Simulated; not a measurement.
## Single-point calculation of Sc

Sc (1 atom in the cell), computed with DFT, PBE, PAW with the program's default frozen-core files, scalar-relativistic, spin-polarised.

The structure derives from an entry of the Crystallography Open Database. It belongs to a series of runs on one base structure; here: field of 600 T on the spins, PAW files. Figures and captions count atoms from 1; the log counts them from 0 in places.

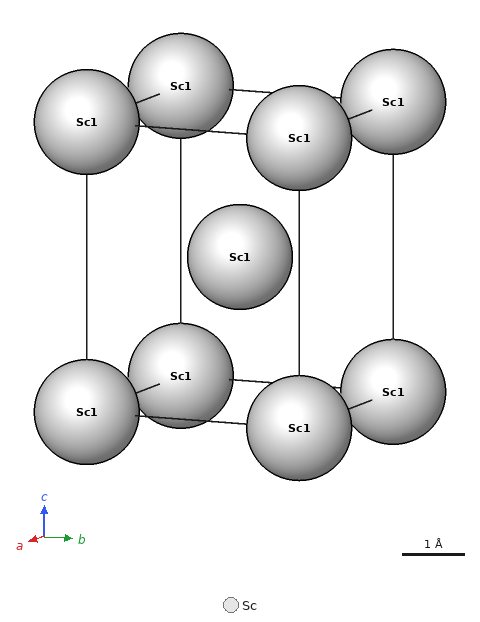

**Figure 1.** The structure as given in the input (spheres-only view of the cell 2 times as large as that of the calculation, set on its symmetry axes, seen slightly off an axis; atoms are numbered from 1 in the order of the input).

**Summary**

```csv
quantity,value
outcome,converged
space group (tolerance 0.01 Å),I4/mmm (139)
electrons treated,11
free energy,−2135.4446 eV
Fermi energy,6.247 eV
net moment of the cell,0.81 μB
integrated absolute moment,0.81 μB
pressure,−9.19 GPa
largest force (length of the vector),under 0.001 eV/Å
hardware,"1 thread of Arm Neoverse V1, 24 GiB of memory available, shared host"
wall time,13 s
peak memory,0.36 GiB
```

**Notes**

The cell is under a tension of 9.2 GPa at this level, so it is not at its equilibrium volume.

**The input**
```yaml
crystal:
  lattice:
    - [-1.879, 1.879, 2.3805]
    - [1.879, -1.879, 2.3805]
    - [1.879, 1.879, -2.3805]
  atoms:
    - { symbol: Sc, position: [0.0, 0.0, 0.0], spin: 0.05 }
magnetization:
  spin_polarized: true
  magnetic_field: 600
kpoints:
  mp_grid: { grid: [12, 12, 12] }
scf:
  occupations: { method: fermi_dirac, width: 0.05 }
  convergence: { dr2_threshold: 1.0e-10 }
  lower_state_search: "off"
hamiltonian:
  xc: pbe
  pseudopotentials: { kind: paw }
output:
  forces: true
  stress: true
  eigenvalues: true
  write_density: true
  write_potential: true
  elf: true
  volumetric_format: npy
```

Command:
```bash
dft run input.yaml --threads 1 --pin off --max-ram 3072MiB --backend cpu --events-out ev --progress --plain --runs-dir out
```

**The program's output**
```
Engine: dft, aarch64-unknown-linux-gnu
Pseudopotentials: kind: paw
Pseudopotential: Sc, paw, valence charge 11, recommended cutoff 420 eV (normal), Sc.paw
Functional definition: PBE
  parameter kappa = 0.804
  parameter beta = 0.06672455060314922
  exchange = pbe_x(kappa = kappa, mu = beta*pi^2/3)
  correlation = pbe_c(beta = beta)
Crystal: 1 atoms, lattice volume = 33.619 Å³
Basis set: ecut = 420 eV, 635 PW (Γ), exchange–correlation on 48×48×48 points (8 copies of the dense FFT grid, shifted against one another)
Bands: 10, of which v1, the nominal top of the filled ones, is band 6 counted from 1 (5 counted from 0)
Symmetry: 16 space group operations
Space group: I4/mmm (ITA 139), of the structure as read, at distance tolerance 3.2e-5 Å
Magnetic group: BNS 139.531 (UNI 1191), of the structure as read, at distance tolerance 3.2e-5 Å
k-points: 163 of 1728
Non-local potential: Sc, projectors of the file, l = 0: 3, l = 1: 2, l = 2: 3, l = 3: 1
PAW form: soft (Blöchl's): semilocal exchange-correlation on the pseudo side does not see the compensation charge
PAW one-centre angular grid: Sc, 590 points (default); XC on 64 Gauss nodes
Initial density: superposition of atomic densities (chi_scale 0.1, normalization cell)
Starting moments: Σ|m| = 0.05 μB on 1 of 1 site
Magnetic field: 600 T along the axis of the moments, on the spin alone (34.7303 meV per μB along it)
Initial wavefunctions: pseudopotential atomic-orbital guess
Functional: x = pbe(κ = 0.804, μ = 0.2195149727645171), c = pbe(β = 0.06672455060314922)
iter 1 solved again at ethr=2.58e-3 eV; its pass at ethr=3.10e-3 eV (dr2=2.83e-1 eV) is discarded
SCF iter   1: F=—  HF=-2135.504622 eV  |F-HF|=—  |Δ(HF+E_count)|=         —  Δρ=1.14e-2 (↑1.14e-2 ↓1.12e-2)  dr2=2.86e-1  dr2_m=4.12e-4  M=0.116 μB ∫|m|=0.116 μB  β_m=1.00  ethr=2.58e-3  ⟨swp⟩=1.0  Hψ=21954  notcnv=0
preconditioner: auto → none  [metal: Δε(μ)=0.010 eV  Ē_g=3.231 eV  σ=0.050 eV  W_gap=0.05  n_scr=8 (ndim 8)  ℏωp=11.1 eV  f_vac=0.000  D(μ)=2.47/eV (n_scr^D=26)  sad-step TF]
SCF iter   2: F=—  HF=-2135.459152 eV  |F-HF|=—  |Δ(HF+E_count)|=   4.55e-2  Δρ=8.15e-3 (↑6.86e-3 ↓8.15e-3)  dr2=1.32e-1  dr2_m=6.82e-4  M=0.185 μB ∫|m|=0.185 μB  β_m=1.00  ethr=2.58e-3  ⟨swp⟩=2.1  Hψ=4612  notcnv=0
SCF iter   3: F=—  HF=-2135.430017 eV  |F-HF|=—  |Δ(HF+E_count)|=   2.91e-2  Δρ=4.14e-3 (↑4.14e-3 ↓2.70e-3)  dr2=7.23e-3  dr2_m=1.06e-3  M=0.267 μB ∫|m|=0.267 μB  β_m=1.00  ethr=1.20e-3  ⟨swp⟩=3.0  Hψ=6199  notcnv=0
SCF iter   4: F=—  HF=-2135.433040 eV  |F-HF|=—  |Δ(HF+E_count)|=   3.02e-3  Δρ=2.30e-3 (↑1.27e-3 ↓2.30e-3)  dr2=2.26e-3  dr2_m=6.65e-4  M=0.337 μB ∫|m|=0.337 μB  β_m=1.00  ethr=6.57e-5  ⟨swp⟩=2.0  Hψ=6568  notcnv=0
SCF iter   5: F=—  HF=-2135.434396 eV  |F-HF|=—  |Δ(HF+E_count)|=   1.36e-3  Δρ=1.64e-3 (↑1.64e-3 ↓1.42e-3)  dr2=6.86e-5  dr2_m=7.08e-4  M=0.406 μB ∫|m|=0.406 μB  β_m=1.00  ethr=2.05e-5  ⟨swp⟩=3.0  Hψ=6450  notcnv=0
SCF iter   6: F=—  HF=-2135.436295 eV  |F-HF|=—  |Δ(HF+E_count)|=   1.90e-3  Δρ=1.41e-3 (↑1.28e-3 ↓1.41e-3)  dr2=3.56e-5  dr2_m=5.51e-4  M=0.467 μB ∫|m|=0.467 μB  β_m=1.00  ethr=6.23e-7  ⟨swp⟩=2.0  Hψ=5077  notcnv=0
SCF iter   7: F=—  HF=-2135.437956 eV  |F-HF|=—  |Δ(HF+E_count)|=   1.66e-3  Δρ=1.28e-3 (↑1.28e-3 ↓1.22e-3)  dr2=3.20e-6  dr2_m=4.78e-4  M=0.524 μB ∫|m|=0.524 μB  β_m=1.00  ethr=3.23e-7  ⟨swp⟩=2.0  Hψ=5076  notcnv=0
SCF iter   8: F=—  HF=-2135.439428 eV  |F-HF|=—  |Δ(HF+E_count)|=   1.47e-3  Δρ=1.17e-3 (↑1.17e-3 ↓1.06e-3)  dr2=1.10e-5  dr2_m=3.83e-4  M=0.574 μB ∫|m|=0.574 μB  β_m=1.00  ethr=2.91e-8  ⟨swp⟩=2.5  Hψ=5448  notcnv=0
SCF iter   9: F=—  HF=-2135.440697 eV  |F-HF|=—  |Δ(HF+E_count)|=   1.27e-3  Δρ=1.17e-3 (↑1.17e-3 ↓8.62e-4)  dr2=9.92e-5  dr2_m=3.05e-4  M=0.618 μB ∫|m|=0.618 μB  β_m=1.00  ethr=2.91e-8  ⟨swp⟩=2.4  Hψ=5420  notcnv=0
SCF iter  10: F=—  HF=-2135.441716 eV  |F-HF|=—  |Δ(HF+E_count)|=   1.02e-3  Δρ=1.03e-3 (↑1.03e-3 ↓7.12e-4)  dr2=1.22e-4  dr2_m=2.18e-4  M=0.656 μB ∫|m|=0.656 μB  β_m=1.00  ethr=2.91e-8  ⟨swp⟩=2.2  Hψ=5312  notcnv=0
SCF iter  11: F=—  HF=-2135.442524 eV  |F-HF|=—  |Δ(HF+E_count)|=   8.08e-4  Δρ=9.38e-4 (↑9.38e-4 ↓5.80e-4)  dr2=1.75e-4  dr2_m=1.54e-4  M=0.687 μB ∫|m|=0.687 μB  β_m=0.30  ethr=2.91e-8  ⟨swp⟩=2.2  Hψ=5301  notcnv=0
Mixer restart at iter 11: flushing history
spin-set hold released at iteration 11 (site moments contracting): the magnetisation degrees of freedom join the quasi-Newton model from the next iteration; the mixer history was flushed
SCF iter  12: F=—  HF=-2135.442989 eV  |F-HF|=—  |Δ(HF+E_count)|=   4.65e-4  Δρ=7.82e-4 (↑7.82e-4 ↓6.71e-4)  dr2=3.52e-5  dr2_m=1.53e-4  M=0.697 μB ∫|m|=0.697 μB  β_m=0.65  ethr=2.91e-8  ⟨swp⟩=2.0  Hψ=5260  notcnv=0
SCF iter  13: F=—  HF=-2135.443989 eV  |F-HF|=—  |Δ(HF+E_count)|=   1.00e-3  Δρ=9.45e-4 (↑9.45e-4 ↓5.19e-4)  dr2=1.57e-4  dr2_m=1.50e-4  M=0.737 μB ∫|m|=0.737 μB  β_m=0.65  ethr=2.91e-8  ⟨swp⟩=2.3  Hψ=5355  notcnv=0
SCF iter  14: F=—  HF=-2135.444248 eV  |F-HF|=—  |Δ(HF+E_count)|=   2.59e-4  Δρ=4.53e-4 (↑4.21e-4 ↓4.53e-4)  dr2=1.35e-6  dr2_m=5.84e-5  M=0.762 μB ∫|m|=0.762 μB  β_m=0.83  ethr=2.91e-8  ⟨swp⟩=2.5  Hψ=5474  notcnv=0
SCF iter  15: F=—  HF=-2135.444524 eV  |F-HF|=—  |Δ(HF+E_count)|=   2.76e-4  Δρ=1.04e-4 (↑9.48e-5 ↓1.04e-4)  dr2=1.04e-7  dr2_m=2.99e-6  M=0.799 μB ∫|m|=0.799 μB  β_m=0.91  ethr=1.23e-8  ⟨swp⟩=3.1  Hψ=5810  notcnv=0
SCF iter  16: F=—  HF=-2135.444553 eV  |F-HF|=—  |Δ(HF+E_count)|=   2.91e-5  Δρ=4.04e-5 (↑2.46e-5 ↓4.04e-5)  dr2=9.56e-8  dr2_m=3.15e-7  M=0.811 μB ∫|m|=0.811 μB  β_m=0.96  ethr=9.48e-10  ⟨swp⟩=3.4  Hψ=6336  notcnv=0
SCF iter  17: F=—  HF=-2135.444557 eV  |F-HF|=—  |Δ(HF+E_count)|=   3.81e-6  Δρ=1.28e-5 (↑1.28e-5 ↓6.89e-6)  dr2=2.67e-8  dr2_m=2.36e-8  M=0.815 μB ∫|m|=0.815 μB  β_m=0.94  ethr=8.69e-10  ⟨swp⟩=2.9  Hψ=5583  notcnv=0
SCF iter  18: F=—  HF=-2135.444557 eV  |F-HF|=—  |Δ(HF+E_count)|=   1.21e-7  Δρ=2.75e-6 (↑2.75e-6 ↓2.31e-6)  dr2=3.34e-10  dr2_m=1.86e-9  M=0.815 μB ∫|m|=0.815 μB  β_m=0.97  ethr=2.43e-10  ⟨swp⟩=2.0  Hψ=5053  notcnv=0
SCF iter  19: F=-2135.444557 eV  HF=-2135.444557 eV  |F-HF|=1.20e-10  |Δ(HF+E_count)|=   1.63e-8  Δρ=3.99e-7 (↑3.71e-7 ↓3.99e-7)  dr2=1.06e-11  dr2_m=4.31e-11  M=0.815 μB ∫|m|=0.815 μB  ethr=1.00e-12  ⟨swp⟩=5.8  Hψ=12512  notcnv=0
SCF 1 converged in 19 iterations: F = -2135.444557 eV  dr2 = 1.06e-11
  greatest PAW one-centre occupation: 0.998 electrons in one spin orbital (limit 2), on the Sc atom at site 0 (counted from 0), in its partial waves of l = 0
```

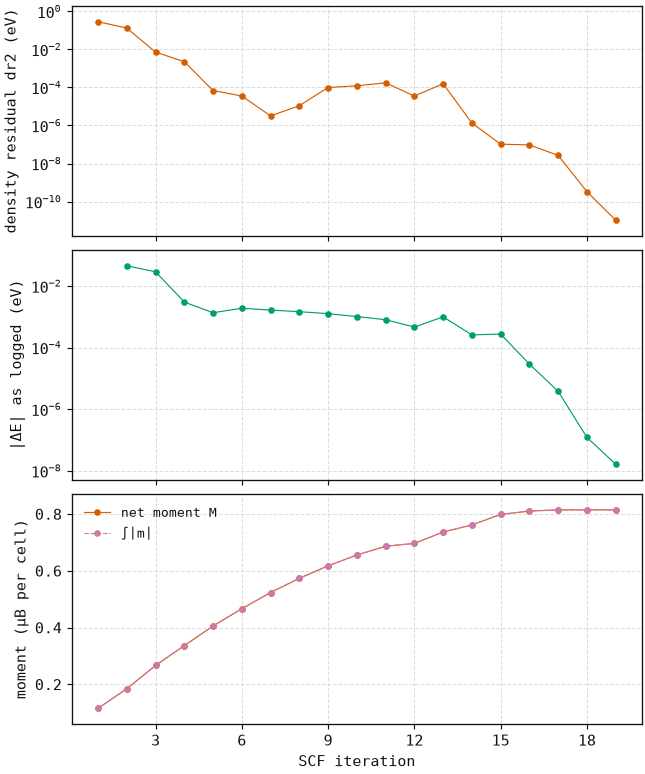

**Figure 2.** Convergence of the self-consistent field: density residual dr2, size of the energy change and magnetic moment against the SCF iteration. The residual falls unevenly and jumps up by a factor of two or more 3 times on the way down. The net moment goes from 0.1 to 0.8 μB per cell.

```
SCF converged after 19 iterations
Magnetization: 0.8150 μB (5.9075 up, 5.0925 down)
Absolute magnetization: 0.8150 μB (∫|ρ↑−ρ↓|, with the PAW one-centre terms)
Spin contamination: 0.0044 ħ² per cell (⟨S²⟩ above its minimum at these occupations)
Per-site moments (μB) at R_I (Å): [(0.5662543512744034, 1.4716519093272578)]
Free energy (F): -2135.444557 eV
Harris-Foulkes:  -2135.444557 eV  (|F-HF|=1.20e-10)
Internal energy: -2135.427107 eV  (E = F + TS)
E sigma→0 (E₀):  -2135.435832 eV
Entropy (-TS):   -0.017450 eV (-17.450 meV/atom)
Fermi energy:    6.247423 eV
--- Per-component energies (eV) ---
  E_band       = -208.433721
  E_kinetic    = 256.142704
  E_local      = -969.158770  (includes V_loc(G=0)·N_el)
  E_nonlocal   = 82.666431
  E_hartree    = 331.936502
  E_xc         = -102.331470
  E_vxc        = -126.446307  (∫ρ·V_xc dr)
  E_paw        = -955.091663  (= ΣΔE_a)
  E_vpaw       = -115.482521  (= ΣTr[D̂ρ^β])
  E_aug_tail   = 0.000010  (compensation charges beyond the density's cutoff)
  E_zeeman     = -0.028304  (= −μ_B·B·M)
  E_ewald      = -779.562546
  E_smearing   = -0.017450  (= −TS)
  E_closure    = 0.000000  (closes the sum)
  Σ components = -2135.444557   (vs F -2135.444557, Δ=0.00e0)
--- Forces (eV/Å), atoms counted from 1 ---
  atom   1  Sc    -0.00000000    -0.00000000     0.00000000
  max |Σ_I F_I| component: 9.24e-33 eV/Å
--- Stress (GPa, compression-positive) ---
       -9.597082       0.000000       0.000000
        0.000000      -9.597082       0.000000
        0.000000       0.000000      -8.381241
  P = ⅓ Tr σ = -9.1918 GPa (-91.918 kbar)
--- Band table (eV; the first three rows and the last of 326) ---
  k-point 0 ↑: bands = ["-44.2301", "-22.7435", "-22.7435", "-22.7432", "1.3951", "6.9444", "6.9444", "7.3959", "7.8176", "8.3121"]
  k-point 1 ↑: bands = ["-44.2290", "-22.7519", "-22.7468", "-22.7452", "1.5619", "6.8409", "7.0295", "7.4447", "7.7514", "8.2898"]
  k-point 2 ↑: bands = ["-44.2258", "-22.7748", "-22.7566", "-22.7499", "2.0490", "6.5744", "7.2790", "7.5004", "7.5906", "8.3074"]
  k-point 162 ↓: bands = ["-43.7764", "-22.4225", "-22.3763", "-22.3763", "5.5126", "6.1598", "8.6843", "8.9667", "9.2725", "9.2725"]
```

**File rho_z.tsv**
```
# z_ang	rho[e/angstrom^3]	rho_spin[e/angstrom^3]
# format = dft-planar-average/11
# lattice	-1.879000000	1.879000000	2.380500000
# lattice	1.879000000	-1.879000000	2.380500000
# lattice	1.879000000	1.879000000	-2.380500000
# sites	1
# site	21	0.000000000	0.000000000	0.000000000
0.000000	7.567699e-1	2.823801e-2
0.148652	7.350686e-1	2.878085e-2
0.297303	6.703349e-1	2.974277e-2
0.445955	5.677496e-1	2.980054e-2
0.594607	4.432177e-1	2.826546e-2
0.743259	3.208789e-1	2.565809e-2
0.891910	2.220462e-1	2.311563e-2
1.040562	1.556299e-1	2.139634e-2
1.189214	1.177451e-1	2.050139e-2
1.337865	9.856793e-2	2.006885e-2
1.486517	8.939771e-2	1.984502e-2
1.635169	8.529437e-2	1.974526e-2
1.783820	8.412556e-2	1.972132e-2
1.932472	8.529437e-2	1.974526e-2
2.081124	8.939771e-2	1.984502e-2
2.229776	9.856793e-2	2.006885e-2
2.378427	1.177451e-1	2.050139e-2
2.527079	1.556299e-1	2.139634e-2
2.675731	2.220462e-1	2.311563e-2
2.824382	3.208789e-1	2.565809e-2
2.973034	4.432177e-1	2.826546e-2
3.121686	5.677496e-1	2.980054e-2
3.270338	6.703349e-1	2.974277e-2
3.418989	7.350686e-1	2.878085e-2
```

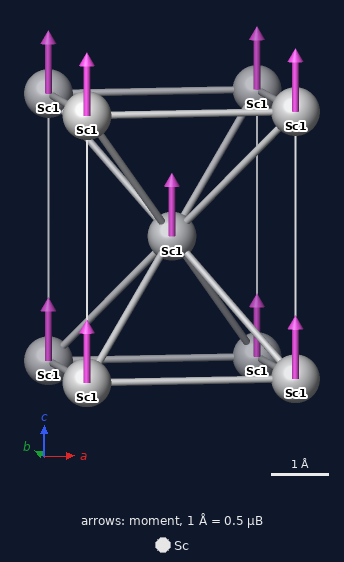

**Figure 3.** Magnetic moments of the sites as pink arrows (ball-and-stick view of the cell 2 times as large as that of the calculation, set on its symmetry axes, seen slightly off an axis; atoms are numbered from 1 in the order of the input); small moments hardly show. The run is collinear, so the axis drawn is arbitrary. Site moments: Sc1 (0.57 μB). They are counted near the atoms and needn't add up to the moment of the cell.

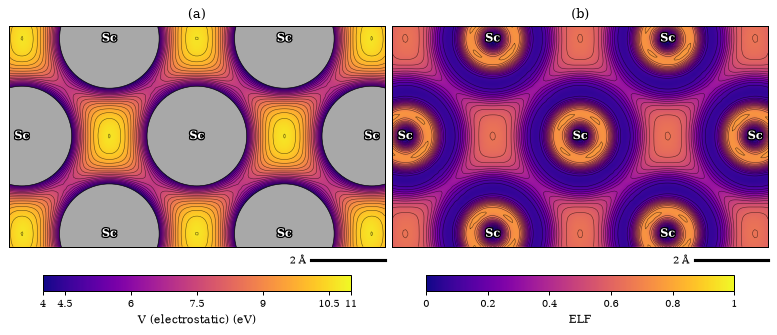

**Figure 4.** (a) electrostatic potential (local pseudopotential plus Hartree) felt by an electron; (b) ELF on the (11̄0) plane of the conventional cell. Grey discs, where drawn, cover atomic cores. Sc–Sc (3.57 Å): the ELF is about 0.35 at the midpoint; no shared electron pair.  The strong features right at Sc lie inside the PAW spheres (semicore, d or f shells) and say nothing about bonding. Outside the cores the potential energy rises away from the atoms and is highest about 2.4 Å from the nearest atoms; outside the discs it spans about 6 eV, and its zero is arbitrary. In a PAW calculation such maps are meaningful between the atoms, not at the nuclei.

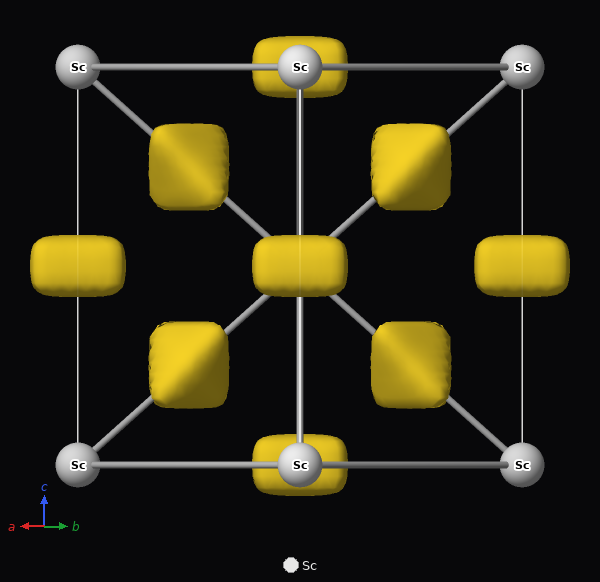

**Figure 5.** Isosurface of the electron localisation function at 0.6 (yellow), seen along [110]. Core shells and regions of very low density are left out. Sticks mark near contacts. The outline is the cell set on symmetry axes. Along the contacts the grid gives the following. Sc–Sc (3.57 Å): the ELF is about 0.35 at the midpoint; no shared electron pair. Sc–Sc (3.76 Å): the ELF is about 0.45 at the midpoint (nearly free electrons, as in a simple metal).
